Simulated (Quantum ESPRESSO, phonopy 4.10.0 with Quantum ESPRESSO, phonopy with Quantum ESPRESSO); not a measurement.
# BeS (F-43m): linear response and finite displacements, part 4 of 4

Aim: phonons of BeS (F-43m) by perturbation theory and by displaced supercells.

Quantum ESPRESSO 7.5; DFT PBE, scalar-relativistic, plane waves, GBRV ultrasoft pseudopotentials.

So far. Step 9 (Zone-centre analysis): The rule also moves an optical mode by 1.1 cm⁻¹. Step 12 (The LO-TO splitting (1 0 0)): The field moves one mode, from 559 to 658 cm⁻¹; the others stay. The relaxed cell has a = 4.877 Å (conventional setting).

The database entry behind the starting cell differs from later determinations by our own check (0.1 to 0.3 % short, probably kX units), so it need not match the best structure at ambient conditions.

## (16) Force constants by phonopy

Forces over shifts give the constants, and symmetry fills in the rest; only wavevectors that fit the supercell are exact.

This step: DFT PBE, scalar-relativistic, plane waves, GBRV ultrasoft pseudopotentials (phonopy 4.10.0 with Quantum ESPRESSO 7.5).

Contents of phonons.py:

```python
import numpy as np
from ase.io import read
from phonopy import Phonopy
from phonopy.structure.atoms import PhonopyAtoms

cell = PhonopyAtoms(symbols=['Be', 'S'],
                    cell=[[-2.43854689, 0.0, 2.43854689], [0.0, 2.43854689, 2.43854689], [-2.43854689, 2.43854689, 0.0]],
                    scaled_positions=[[0.0, 0.0, 0.0], [0.25, 0.25, 0.25]])
ph = Phonopy(cell, supercell_matrix=np.diag([2, 2, 2]), primitive_matrix=np.eye(3))
ph.generate_displacements(distance=0.02)
n = len(ph.supercells_with_displacements)
print('displaced supercells:', n, 'of', len(ph.supercell), 'atoms')
forces = np.array([read(f'disp-{i + 1:03d}.out', format='espresso-out').get_forces() for i in range(n)])
ph.forces = forces - forces.mean(axis=1, keepdims=True)
ph.produce_force_constants()
ph.symmetrize_force_constants()
ph.run_mesh([2, 2, 2], is_gamma_center=True)
m = ph.get_mesh_dict()
for q, w, f in zip(m['qpoints'], m['weights'], m['frequencies']):
    print('q', np.round(q, 4), 'weight', w, 'THz', np.round(f, 3))
ph.run_mesh([15, 15, 15], is_gamma_center=True)
ph.run_thermal_properties(temperatures=[100, 300, 600, 900], cutoff_frequency=0.05)
for t, F, S, C in zip(*ph.thermal_properties.thermal_properties):
    print(f'T {t:.0f} K  F {F:.3f} kJ/mol  S {S:.3f} J/K/mol  Cv {C:.3f} J/K/mol')
```

Command:

```
> python phonons.py
```

What it wrote:

```text
<dir> DeprecationWarning: get_mesh_dict() is deprecated. Use the mesh property to access the Mesh result object; its qpoints, weights, frequencies, eigenvectors, and group_velocities attributes replace the dict keys.
  m = ph.get_mesh_dict()
displaced supercells: 2 of 16 atoms
q [0. 0. 0.] weight 1 THz [-0.     0.     0.    16.746 16.746 16.746]
q [-0.5  0.   0. ] weight 4 THz [ 4.934  4.934 11.016 16.113 16.113 18.092]
q [-0.5 -0.5  0. ] weight 3 THz [ 6.996  6.996 11.036 14.992 14.992 19.477]
T 100 K  F 14.117 kJ/mol  S 5.323 J/K/mol  Cv 11.329 J/K/mol
T 300 K  F 10.466 kJ/mol  S 31.221 J/K/mol  Cv 36.435 J/K/mol
T 600 K  F -3.590 kJ/mol  S 60.212 J/K/mol  Cv 45.748 J/K/mol
T 900 K  F -24.682 kJ/mol  S 79.264 J/K/mol  Cv 47.964 J/K/mol
```

Numbers from this step:

```
mean frequency                                                     : 399.5 cm⁻¹
Debye temperature (second moment)                                  : 808 K
logarithmic mean frequency                                         : 354.8 cm⁻¹
lowest frequency on the path                                       : 0 cm⁻¹
highest optical zone-centre mode (no LO-TO term)                   : 558.6 cm⁻¹
lowest optical zone-centre mode                                    : 558.6 cm⁻¹
lowest mode on the q mesh (acoustic ones at the zone centre apart) : 164.6 cm⁻¹
zero-point energy per atom                                         : 74.29 meV
heat capacity at 300 K                                             : 18.17 J/(mol atoms K)
vibrational entropy at 300 K                                       : 15.60 J/(mol atoms K)
```

No LO-TO term; unit eigenvectors of the mass-weighted matrix. Modes at Γ, with each element's share of the kinetic energy:

```csv
mode,frequency (cm⁻¹),symmetry,Be %,S %
1,0.0,T2,22,78
2,0.0,T2,22,78
3,0.0,T2,22,78
4,558.6,T2,78,22
5,558.6,T2,78,22
6,558.6,T2,78,22
```

Frequencies (cm⁻¹) at each irreducible wavevector; negative means imaginary. Frequencies by wavevector:

```csv
q (fractions),star,mode 1,mode 2,mode 3,mode 4,mode 5,mode 6
0 0 0,1,0,0,0,558.6,558.6,558.6
-0.5 0 0,4,164.6,164.6,367.5,537.5,537.5,603.5
-0.5 -0.5 0,3,233.3,233.3,368.1,500.1,500.1,649.7
```

Phonopy, LO-TO term from ph.x's tensors. Phonon branches along the path, in cm⁻¹:

```csv
point,branch 1,branch 2,branch 3,branch 4,branch 5,branch 6
Γ,0,0,0,559,559,658
X,233,233,368,500,500,650
U,216,290,343,513,528,609
jump to K,216,290,343,513,528,609
Γ,0,0,0,559,559,658
L,165,165,368,538,538,604
W,264,269,336,506,560,582
X,233,233,368,500,500,650
```

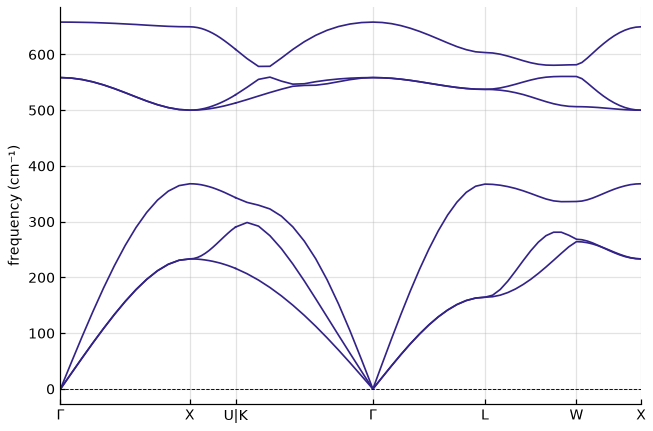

Phonon branches along the path.

The phonon density of states has structure finer than the step of the table below, so its rows give means over 50 cm⁻¹, whole bins alone (the curve runs from -10 to 688 cm⁻¹). Peaks (cm⁻¹: height): Be 542.9: 0.0435, 600.0: 0.0149; S 218.2: 0.0137, 341.1: 0.0227, 542.9: 0.00951.

Phonopy on the run's constants, 21x21x21 mesh, Gaussian sigma 5.0 cm-1. Phonon density of states against wavenumber; means over each step; values in 1/cm⁻¹/cell:

```csv
wavenumber (cm⁻¹),Be,S
50,1.4e-4,5.1e-4
100,5.9e-4,0.00219
150,0.00184,0.00727
200,0.00298,0.0127
250,0.00194,0.0104
300,7.7e-4,0.00639
350,3.5e-4,0.0118
400,0,1.9e-5
450,0,0
500,0.00960,0.00232
550,0.0235,0.00486
600,0.0120,7.0e-4
650,0.00629,7.4e-4
```

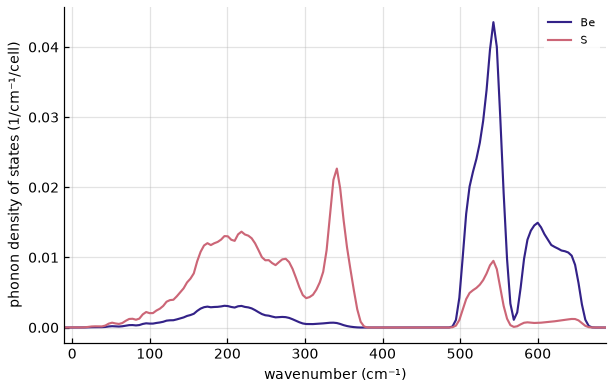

Phonon density of states against wavenumber.

Harmonic thermodynamic functions per atom, summed over the density of states scaled to three modes an atom; melting is ignored. Thermodynamic functions:

```csv
T (K),F_vib (meV/atom),S (J/mol-atom/K),C_V (J/mol-atom/K)
0,74.29,0,0
50,74.24,0.441,1.347
100,73.5,2.668,5.681
200,67.46,9.146,13.48
300,54.57,15.6,18.17
400,35.42,21.2,20.66
500,10.92,25.97,22.03
600,-18.18,30.07,22.85
700,-51.23,33.63,23.38
800,-87.76,36.78,23.73
900,-127.4,39.59,23.97
1000,-169.7,42.12,24.15
```

The path and the densities of states were interpolated afterwards from the same force constants, with ph.x's ε∞ and Born charges for the LO-TO term.

## (17) The two compared: QE ph.x and QE displaced cells

Worked out from the results:

- root-mean-square difference: 0.46 cm⁻¹
- largest difference: 0.84 cm⁻¹
- root-mean-square difference on the path: 0.6 cm⁻¹
- largest difference on the path: 1 cm⁻¹

The 12 of 18 modes that differ most. Frequencies side by side:

```csv
q (reciprocal lattice),mode,QE ph.x (cm⁻¹),QE displaced cells (cm⁻¹)
0 0 0,1,-18.62,0
0 0 0,2,-18.62,0
0 0 0,3,-18.62,0
0 0 0,4,557.7,558.6
0 0 0,5,557.7,558.6
0 0 0,6,557.7,558.6
0 0 -0.5,4,537,537.5
0 0 -0.5,5,537,537.5
0 0 -0.5,6,603.1,603.5
0 -0.5 -0.5,4,499.6,500.1
0 -0.5 -0.5,5,499.6,500.1
0 -0.5 -0.5,6,649.3,649.7
```

The two runs side by side. Further quantities:

```csv
quantity,QE ph.x,QE displaced cells
"CPU time (s, shared host)",440,670
```

The interpolated bands of the two lie on top of each other.

At the solved wavevectors the largest difference (acoustic modes at Γ apart) is 0.1 % of the highest mode.

## (18) Summary of results

```json
{
  "space group after relaxation": "F-43m",
  "volume per atom": "14.5 Å³",
  "gap on the k-mesh": "3.15 eV",
  "highest optical zone-centre mode (no LO-TO term)": "558.8 cm⁻¹",
  "highest mode moved by the LO-TO term": "658.3 cm⁻¹",
  "mean high-frequency dielectric constant": "5.27",
  "largest Born charge in size (third of the trace)": "1.63 e",
  "mean static dielectric constant": "7.31",
  "q mesh": "2×2×2",
  "lowest mode on the q mesh (acoustic ones at the zone centre apart)": "164.4 cm⁻¹",
  "zero-point energy per atom": "74.4 meV",
  "heat capacity at 300 K": "18.2 J/(mol atoms K)",
  "vibrational entropy at 300 K": "15.5 J/(mol atoms K)",
  "imaginary modes on the q mesh": "none"
}
```

What this shows: QE ph.x and QE displaced cells agree to 0.84 cm⁻¹ (0.1 % of the highest mode compared) on all solved modes but the acoustic ones at Γ, without the LO-TO term. BeS (F-43m) is dynamically stable on the 2×2×2 mesh; its spectrum reaches 658 cm⁻¹. At the PBE level the optical modes of BeS (F-43m) at the zone centre (no LO-TO term) lie at 559 cm⁻¹. Along the directions run, the highest mode that the macroscopic field moves lies at 658 cm⁻¹. Lattice motion raises the mean dielectric constant from 5.270 to 7.313. The Born charge of S is -1.625 e against a formal charge of -2, somewhat under it. The Lyddane-Sachs-Teller relation holds: (ωLO/ωTO)² is 1.39 and ε₀/ε∞ is 1.39. These are harmonic frequencies at zero temperature: anharmonic shifts and linewidths and thermal expansion are left out. The q mesh stands for a supercell only 6.9 Å across, so branches between the solved wavevectors are rough.

Wall times in the study that this comes from, which may hold more runs than are used here (PBE, BeS, cutoff 45 Ry), on shared hosts:

| program | run | atoms | k-mesh | q-mesh | supercell | hardware | runs | wall time |
| --- | --- | --- | --- | --- | --- | --- | --- | --- |
| Quantum ESPRESSO's pw.x | SCF | 2 | 6×6×6 | – | – | 4 MPI ranks of Arm Neoverse V2 | 1 | 1.7 s |
| Quantum ESPRESSO's pw.x | cell relaxation | 2 | 8×8×8 | – | – | 4 MPI ranks of Arm Neoverse V2 | 1 | 8 s |
| Quantum ESPRESSO's pw.x | SCF | 2 | 8×8×8 | – | – | 4 MPI ranks of Arm Neoverse V2 | 1 | 2.8 s |
| Quantum ESPRESSO's ph.x | phonons by linear response | 2 | 8×8×8 | 2×2×2 | – | 4 MPI ranks of Arm Neoverse V2 | 1 | 1.8 min |
| Quantum ESPRESSO's q2r.x | real-space force constants | 2 | 8×8×8 | 2×2×2 | – | 1 thread of Arm Neoverse V2 | 1 | 0.49 s |
| Quantum ESPRESSO's matdyn.x | phonon dispersion | 2 | 8×8×8 | 2×2×2 | – | 1 thread of Arm Neoverse V2 | 2 | 0.48 to 0.5 s each |
| Quantum ESPRESSO's matdyn.x | phonon density of states | 2 | 8×8×8 | 2×2×2 | – | 1 thread of Arm Neoverse V2 | 1 | 5 s |
| Quantum ESPRESSO's dynmat.x | zone-centre modes, IR and Raman | 2 | 8×8×8 | – | – | 1 thread of Arm Neoverse V2 | 4 | 0.47 to 0.48 s each |
| Quantum ESPRESSO's pw.x | SCF | 16 in the unit cell | 4×4×4 | – | 2×2×2 | 1 thread of Arm Neoverse V2 | 2 | 5.5 to 5.6 min each |

Each time is that of one step. Some steps read the files of earlier runs, which need not all be listed here.

[Host names and launcher messages were left out of these logs when they were recorded.]

[Logs are printed without paths, hosts, clocks, repeated set-up lines and the standing remarks that a program may print on its own settings, such as how far it seeks lower states.]

[Hosts, paths, dates, database ids (printed as entryN), source tags and the programs' standing remarks are cut or masked in the printed files.]
